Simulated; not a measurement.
# Geometry relaxation of Si31S (part 1 of 3)

- system: Si31S (defect cell, 32 atoms in the cell)
- method: DFT PBE, scalar-relativistic, plane waves, PAW, spin-polarised

The structure derives from a Materials Project entry. Figures and captions count atoms from 1; the log counts them from 0 in places.

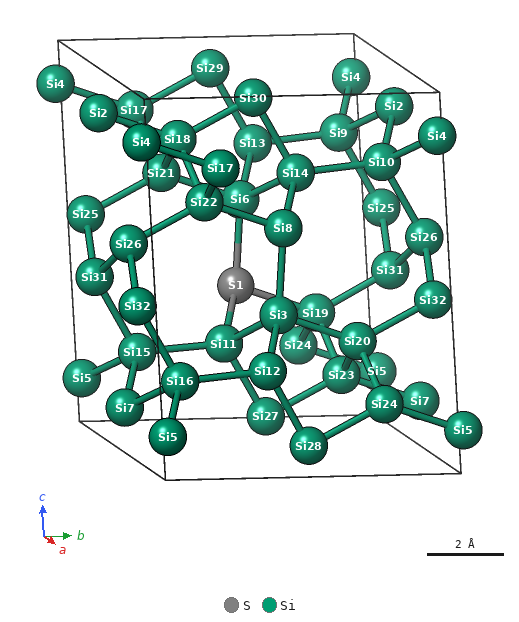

**Figure 1.** The input geometry (ball-and-stick view of the cell of the calculation, seen slightly off an axis; atoms are numbered from 1 in the order of the input). An atom can appear more than once, as a periodic image. Near neighbours in the periodic cell (some may lie outside the picture): S has 4 Si at 2.32 to 2.40 Å; Si has 4 Si at 2.29 to 2.42 Å; Si has 1 S at 2.32 to 2.40 Å and 3 Si at 2.29 to 2.42 Å.

## Key numbers

| quantity | value |
| --- | --- |
| outcome | converged |
| electrons treated | 130 |
| free energy | −20608.3445 eV |
| Fermi energy | 6.439 eV |
| net moment of the cell | 0.00 μB |
| integrated absolute moment | 0.00 μB |
| final volume | 668.92 Å³ |
| largest force (length of the vector) at the end | 0.016 eV/Å |
| hardware | 4 threads of Intel Xeon (Granite Rapids), 32 GiB of memory available, shared host |
| wall time | 32 s (CPU time 1.9 min) |
| peak memory | 2 GiB |

## Remarks

The program warns: some starting moments were not kept. The k-point mesh is coarse for a cell of this size, so the results may not be converged.

## The input
```yaml
crystal:
  lattice:
    - [-1.0e-06, -7.691861, 0.0]
    - [6.1674, 1.922965, 6.288814]
    - [-7.661131, 1.922965, 6.288814]
  atoms:
    - { symbol: S, position: [0.2193952773, 0.4928721336, 0.3822798745], spin: 0.5 }
    - { symbol: Si, position: [0.468491, 0.992512, 0.881452] }
    - { symbol: Si, position: [0.718491, 0.492512, 0.381452] }
    - { symbol: Si, position: [0.968491, 0.992512, 0.881452] }
    - { symbol: Si, position: [0.031509, 0.007488, 0.118548] }
    - { symbol: Si, position: [0.2789998197, 0.507583807, 0.6169845782], spin: 0.5 }
    - { symbol: Si, position: [0.531509, 0.007488, 0.118548] }
    - { symbol: Si, position: [0.781509, 0.507488, 0.618548] }
    - { symbol: Si, position: [0.163349, 0.885698, 0.767698] }
    - { symbol: Si, position: [0.663349, 0.885698, 0.767698] }
    - { symbol: Si, position: [0.4123253908, 0.3880589275, 0.2613952859], spin: 0.5 }
    - { symbol: Si, position: [0.9182499732, 0.3892182937, 0.2667660416], spin: 0.5 }
    - { symbol: Si, position: [0.086651, 0.614302, 0.732302] }
    - { symbol: Si, position: [0.586651, 0.614302, 0.732302] }
    - { symbol: Si, position: [0.336651, 0.114302, 0.232302] }
    - { symbol: Si, position: [0.836651, 0.114302, 0.232302] }
    - { symbol: Si, position: [0.014327, 0.241397, 0.815911] }
    - { symbol: Si, position: [0.514327, 0.241397, 0.815911] }
    - { symbol: Si, position: [0.267366545, 0.7454189288, 0.3140844407], spin: 0.5 }
    - { symbol: Si, position: [0.764327, 0.741397, 0.315911] }
    - { symbol: Si, position: [0.235673, 0.258603, 0.684089] }
    - { symbol: Si, position: [0.735673, 0.258603, 0.684089] }
    - { symbol: Si, position: [0.485673, 0.758603, 0.184089] }
    - { symbol: Si, position: [0.985673, 0.758603, 0.184089] }
    - { symbol: Si, position: [0.146394, 0.019898, 0.565679] }
    - { symbol: Si, position: [0.646394, 0.019898, 0.565679] }
    - { symbol: Si, position: [0.396394, 0.519898, 0.065679] }
    - { symbol: Si, position: [0.896394, 0.519898, 0.065679] }
    - { symbol: Si, position: [0.103606, 0.480102, 0.934321] }
    - { symbol: Si, position: [0.603606, 0.480102, 0.934321] }
    - { symbol: Si, position: [0.353606, 0.980102, 0.434321] }
    - { symbol: Si, position: [0.853606, 0.980102, 0.434321] }
magnetization:
  spin_polarized: true
basis:
  ecutwfc: 420
  fft_grid_basis: typed
kpoints:
  mp_grid: { grid: [2, 2, 1] }
hamiltonian:
  xc: pbe
  pseudopotentials: { kind: paw }
scf:
  occupations: { method: gaussian, width: 0.05 }
output:
  forces: true
  stress: false
  eigenvalues: false
  bader: false
  write_density: false
  volumetric_format: npy
  populations: true
relax:
  adjacent_minimum: "off"
  max_steps: 30
  f_tol: 0.05
```

Command:
```bash
dft run input.yaml --threads 4 --pin off --max-ram 10240MiB --backend cpu --events-out ev --progress --plain --runs-dir out
```

## The program's output
```
settings of this run that can trade accuracy for cost: output.eigenvalues: false. Do not mix this run's numbers with those of runs without the same settings; the input reference describes each key
Engine: dft, x86_64-unknown-linux-gnu
Pseudopotentials: kind: paw
Pseudopotential: S, paw, valence charge 6, recommended cutoff 420 eV (normal), S.paw
Pseudopotential: Si, paw, valence charge 4, recommended cutoff 420 eV (normal), Si.paw
Functional definition: PBE
  parameter kappa = 0.804
  parameter beta = 0.06672455060314922
  exchange = pbe_x(kappa = kappa, mu = beta*pi^2/3)
  correlation = pbe_c(beta = beta)
Crystal: 32 atoms, lattice volume = 668.923 Å³
Basis set: ecut = 420 eV, 13067 PW (Γ), exchange–correlation on 108×128×144 points (8 copies of the dense FFT grid, shifted against one another)
Bands: 99, of which v1, the nominal top of the filled ones, is band 65 counted from 1 (64 counted from 0)
Symmetry: 1 space group operations
Space group: P1 (ITA 1), of the structure as read, at distance tolerance 8.7e-5 Å
Magnetic group: BNS 1.1 (UNI 1), of the structure as read, at distance tolerance 8.7e-5 Å
k-points: 4
Non-local potential: S, projectors of the file, l = 0: 2, l = 1: 2, l = 2: 2
Non-local potential: Si, projectors of the file, l = 0: 2, l = 1: 2, l = 2: 2
PAW form: soft (Blöchl's): semilocal exchange-correlation on the pseudo side does not see the compensation charge
PAW one-centre angular grid: S, 110 points (default); XC on 64 Gauss nodes
PAW one-centre angular grid: Si, 110 points (default); XC on 64 Gauss nodes
Initial density: superposition of atomic densities (chi_scale 0.1, normalization cell, long waves kept (reshape's long-wave potential 0.23 eV rms))
Starting moments: Σ|m| = 2.5 μB on 5 of 32 sites
Initial wavefunctions: pseudopotential atomic-orbital guess
Functional: x = pbe(κ = 0.804, μ = 0.2195149727645171), c = pbe(β = 0.06672455060314922)
SCF iter   1: F=—  HF=-20615.035403 eV  |F-HF|=—  |Δ(HF+E_count)|=         —  Δρ=2.56e-2 (↑2.56e-2 ↓2.36e-2)  dr2=3.40e1  dr2_m=1.31e-1  M=0.105 μB ∫|m|=0.526 μB  β_m=0.30  ethr=3.10e-3  ⟨swp⟩=7.1  Hψ=4024  notcnv=0  defer=22
preconditioner: auto → Resta (q_TF=auto, 2.076 Å⁻¹)  ε∞=5.1  [insulator: Δε(μ)=0.057 eV  Ē_g=8.087 eV  σ=0.050 eV  W_gap=0.58  n_scr=106 (ndim 8)  ℏωp=16.4 eV  f_vac=0.000  D(μ)=4.09/eV (n_scr^D=14)  ε∞_Penn≈5.1]
spin=Collinear: Resta preconditioning applied to the charge; magnetization (m = ρ↑ − ρ↓) channel mixes plain (no charge-response kernel on spin).
SCF iter   2: F=—  HF=-20610.739257 eV  |F-HF|=—  |Δ(HF+E_count)|=    4.30e0  Δρ=1.77e-2 (↑1.77e-2 ↓1.71e-2)  dr2=1.27e1  dr2_m=6.69e-2  M=0.296 μB ∫|m|=0.482 μB  β_m=0.30  ethr=3.10e-3  ⟨swp⟩=3.0  Hψ=1300  notcnv=0  defer=208
preconditioner: auto → Kerker (q_TF=auto, 2.076 Å⁻¹)  [metal: Δε(μ)=0.029 eV  Ē_g=8.066 eV  σ=0.050 eV  W_gap=0.31  n_scr=106 (ndim 8)  ℏωp=16.4 eV  f_vac=0.000  D(μ)=8.95/eV (n_scr^D=42)]
spin=Collinear: Kerker preconditioning applied to the charge; magnetization (m = ρ↑ − ρ↓) channel mixes plain (no charge-response kernel on spin).
SCF iter   3: F=—  HF=-20608.436810 eV  |F-HF|=—  |Δ(HF+E_count)|=    2.30e0  Δρ=8.13e-3 (↑6.57e-3 ↓8.13e-3)  dr2=2.51e0  dr2_m=2.61e-2  M=0.466 μB ∫|m|=0.588 μB  β_m=0.30  ethr=3.10e-3  ⟨swp⟩=4.5  Hψ=2054  notcnv=0  defer=222
SCF iter   4: F=—  HF=-20608.062760 eV  |F-HF|=—  |Δ(HF+E_count)|=   3.74e-1  Δρ=3.50e-3 (↑3.20e-3 ↓3.50e-3)  dr2=4.11e-1  dr2_m=1.88e-2  M=0.344 μB ∫|m|=0.447 μB  β_m=0.30  ethr=1.93e-3  ⟨swp⟩=3.2  Hψ=1257  notcnv=0  defer=223
SCF iter   5: F=—  HF=-20608.028474 eV  |F-HF|=—  |Δ(HF+E_count)|=   3.43e-2  Δρ=1.87e-3 (↑1.83e-3 ↓1.87e-3)  dr2=1.14e-1  dr2_m=9.51e-3  M=0.344 μB ∫|m|=0.424 μB  β_m=0.30  ethr=3.16e-4  ⟨swp⟩=4.2  Hψ=1276  notcnv=0  defer=218
SCF iter   6: F=—  HF=-20608.054245 eV  |F-HF|=—  |Δ(HF+E_count)|=   2.58e-2  Δρ=1.32e-3 (↑1.32e-3 ↓1.04e-3)  dr2=2.54e-2  dr2_m=6.54e-3  M=0.264 μB ∫|m|=0.345 μB  β_m=0.30  ethr=8.79e-5  ⟨swp⟩=2.1  Hψ=1123  notcnv=0  defer=218
SCF iter   7: F=—  HF=-20608.062598 eV  |F-HF|=—  |Δ(HF+E_count)|=   8.35e-3  Δρ=8.67e-4 (↑8.67e-4 ↓8.58e-4)  dr2=9.89e-3  dr2_m=3.56e-3  M=0.253 μB ∫|m|=0.320 μB  β_m=0.30  ethr=1.95e-5  ⟨swp⟩=1.5  Hψ=832  notcnv=0  defer=218
SCF iter   8: F=—  HF=-20608.068607 eV  |F-HF|=—  |Δ(HF+E_count)|=   6.01e-3  Δρ=5.94e-4 (↑5.94e-4 ↓5.85e-4)  dr2=8.76e-4  dr2_m=2.03e-3  M=0.240 μB ∫|m|=0.295 μB  β_m=0.30  ethr=7.60e-6  ⟨swp⟩=2.0  Hψ=1097  notcnv=0  defer=218
Mixer restart at iter 8: flushing history
spin-set hold released at iteration 8 (site moments contracting): the magnetisation degrees of freedom join the quasi-Newton model from the next iteration; the mixer history was flushed
SCF iter   9: F=—  HF=-20608.070393 eV  |F-HF|=—  |Δ(HF+E_count)|=   1.79e-3  Δρ=4.63e-4 (↑4.63e-4 ↓4.50e-4)  dr2=6.95e-4  dr2_m=1.21e-3  M=0.223 μB ∫|m|=0.271 μB  β_m=0.64  ethr=6.74e-7  ⟨swp⟩=2.5  Hψ=914  notcnv=0  defer=218
SCF iter  10: F=—  HF=-20608.073445 eV  |F-HF|=—  |Δ(HF+E_count)|=   3.05e-3  Δρ=7.54e-5 (↑6.79e-5 ↓7.54e-5)  dr2=9.49e-5  dr2_m=2.63e-5  M=0.152 μB ∫|m|=0.177 μB  β_m=0.82  ethr=5.34e-7  ⟨swp⟩=2.9  Hψ=1192  notcnv=0  defer=218
SCF iter  11: F=—  HF=-20608.073638 eV  |F-HF|=—  |Δ(HF+E_count)|=   1.93e-4  Δρ=4.35e-5 (↑3.69e-5 ↓4.35e-5)  dr2=2.12e-5  dr2_m=8.94e-6  M=0.121 μB ∫|m|=0.139 μB  β_m=0.91  ethr=4.81e-8  ⟨swp⟩=4.1  Hψ=2359  notcnv=0
SCF iter  12: F=—  HF=-20608.073740 eV  |F-HF|=—  |Δ(HF+E_count)|=   1.02e-4  Δρ=2.46e-5 (↑2.40e-5 ↓2.46e-5)  dr2=3.08e-6  dr2_m=3.46e-6  M=0.084 μB ∫|m|=0.095 μB  β_m=0.96  ethr=1.63e-8  ⟨swp⟩=4.1  Hψ=2321  notcnv=0
SCF iter  13: F=—  HF=-20608.073779 eV  |F-HF|=—  |Δ(HF+E_count)|=   3.95e-5  Δρ=1.70e-5 (↑1.70e-5 ↓1.56e-5)  dr2=7.29e-7  dr2_m=1.57e-6  M=0.058 μB ∫|m|=0.066 μB  β_m=0.98  ethr=2.37e-9  ⟨swp⟩=3.8  Hψ=1918  notcnv=0
SCF iter  14: F=—  HF=-20608.073801 eV  |F-HF|=—  |Δ(HF+E_count)|=   2.19e-5  Δρ=1.02e-5 (↑1.02e-5 ↓9.85e-6)  dr2=2.09e-7  dr2_m=6.06e-7  M=0.036 μB ∫|m|=0.041 μB  β_m=0.99  ethr=5.61e-10  ⟨swp⟩=3.4  Hψ=1873  notcnv=0
SCF iter  15: F=-20608.073814 eV  HF=-20608.073814 eV  |F-HF|=1.18e-7  |Δ(HF+E_count)|=   1.29e-5  Δρ=3.07e-6 (↑3.07e-6 ↓3.05e-6)  dr2=1.79e-7  dr2_m=4.89e-8  M=0.009 μB ∫|m|=0.011 μB  ethr=1.61e-10  ⟨swp⟩=4.0  Hψ=1921  notcnv=0
WARN: the starting moments were not kept: the SCF closed with an absolute magnetisation of 1.0e-2 μB, where they sum to 2.5 μB in size (5 sites). That is at most 0.1 of that sum. Measured as dr2_m measures the in/out step, that magnetisation stands 1.2e-6 eV from none, at or under the dr2_threshold of 6.3e-5 eV: it is no larger than a step whose dr2_m would equal this threshold. The system may hold no moment; this SCF shows only that its start led to no more than that. To try another start: raise the starting moments (crystal.atoms[].spin, magnetization.per_species, magnetization.initial_magnetization, or on a non-collinear deck that types none of these the spinor_matrix: blocks that start its atoms; where the total moment is fixed, keep their sum and leave initial_magnetization as it is; typed ones take the place of any that the run laid by itself, positive ones on a crystal's lanthanoids without a Hubbard term where scf.initial_density.shell_occupations: [] is typed) or, if the notice of its spin-set hold's release reads "site moments contracting" or "site moments show no strong build", lengthen the hold (scf.mixing.spin_hold: { on: { confirm: 4 } }). Each may lead to a state that holds a moment. A second SCF, from the converged charge density, with the starting moments and any scf.initial_density.shell_occupations laid on it anew, would have followed, and was not run: the deck does not ask for one (magnetization.retry_lost_moments is false, the default). To let it run, set magnetization.retry_lost_moments: true and run the deck again, where that key's refused combinations let it; where memory then withholds it, that run's warning says so.
SCF 1 converged in 15 iterations: F = -20608.073814 eV  dr2 = 1.79e-7
  greatest PAW one-centre occupation: 0.869 electrons in one spin orbital (limit 2), on the S atom at site 0 (counted from 0), in its partial waves of l = 0
relax step   1: F+E_penalty+E_count = -20608.07381411 eV  Δ(F+E_penalty+E_count) = +0.000e0 eV  max|allowed force component| = 9.258e-1 eV/Å  Δτ_max = 0.0000 Å  (15 SCF iters, dr2 threshold 6.25e-5 eV, accepted)
Initial density: handed on by an earlier stage of this run
Starting moments: Σ|m| = 2.5 μB on 5 of 32 sites; this step starts from the density that it was given
Initial wavefunctions: those handed on with the density
iter 1 solved again at ethr=7.46e-5 eV; its pass at ethr=3.10e-3 eV (dr2=9.70e-2 eV) is discarded
SCF iter   1: F=—  HF=-20608.305010 eV  |F-HF|=—  |Δ(HF+E_count)|=         —  Δρ=1.87e-3 (↑1.87e-3 ↓1.76e-3)  dr2=9.85e-2  dr2_m=8.08e-4  M=0.010 μB ∫|m|=0.052 μB  β_m=0.30  ethr=7.46e-5  ⟨swp⟩=2.0  Hψ=2586  notcnv=0  defer=214
preconditioner: auto → Kerker (q_TF=auto, 2.076 Å⁻¹)  [metal: Δε(μ)=0.043 eV  Ē_g=7.999 eV  σ=0.050 eV  W_gap=0.46  n_scr=106 (ndim 8)  ℏωp=16.4 eV  f_vac=0.000  D(μ)=9.17/eV (n_scr^D=42)]
spin=Collinear: Kerker preconditioning applied to the charge; magnetization (m = ρ↑ − ρ↓) channel mixes plain (no charge-response kernel on spin).
SCF iter   2: F=—  HF=-20608.299108 eV  |F-HF|=—  |Δ(HF+E_count)|=   5.90e-3  Δρ=1.40e-3 (↑1.40e-3 ↓1.32e-3)  dr2=5.62e-2  dr2_m=4.49e-4  M=0.010 μB ∫|m|=0.043 μB  β_m=0.65  ethr=7.46e-5  ⟨swp⟩=1.0  Hψ=578  notcnv=0  defer=214
SCF iter   3: F=—  HF=-20608.292090 eV  |F-HF|=—  |Δ(HF+E_count)|=   7.02e-3  Δρ=1.26e-4 (↑1.26e-4 ↓1.24e-4)  dr2=1.05e-3  dr2_m=4.04e-6  M=0.008 μB ∫|m|=0.012 μB  β_m=0.81  ethr=4.32e-5  ⟨swp⟩=2.0  Hψ=928  notcnv=0  defer=214
SCF iter   4: F=—  HF=-20608.292051 eV  |F-HF|=—  |Δ(HF+E_count)|=   3.89e-5  Δρ=5.04e-5 (↑5.04e-5 ↓4.91e-5)  dr2=2.42e-4  dr2_m=3.11e-7  M=0.006 μB ∫|m|=0.008 μB  β_m=0.90  ethr=8.08e-7  ⟨swp⟩=2.0  Hψ=1171  notcnv=0  defer=214
SCF iter   5: F=-20608.292056 eV  HF=-20608.292061 eV  |F-HF|=5.06e-6  |Δ(HF+E_count)|=   1.02e-5  Δρ=1.68e-5 (↑1.68e-5 ↓1.63e-5)  dr2=2.76e-5  dr2_m=4.22e-8  M=0.005 μB ∫|m|=0.006 μB  ethr=4.12e-8  ⟨swp⟩=2.5  Hψ=2479  notcnv=0
the starting moments were not kept: the SCF closed with an absolute magnetisation of 5.6e-3 μB, where they sum to 2.5 μB in size (5 sites). That is at most 0.1 of that sum. Measured as dr2_m measures the in/out step, that magnetisation stands 3.8e-7 eV from none, at or under the dr2_threshold of 5.4e-5 eV: it is no larger than a step whose dr2_m would equal this threshold.
SCF 2 converged in 5 iterations: F = -20608.292056 eV  dr2 = 2.76e-5
relax step   2: F+E_penalty+E_count = -20608.29205616 eV  Δ(F+E_penalty+E_count) = -2.182e-1 eV  max|allowed force component| = 3.264e-1 eV/Å  Δτ_max = 0.1168 Å  (5 SCF iters, dr2 threshold 5.36e-5 eV, accepted)
```
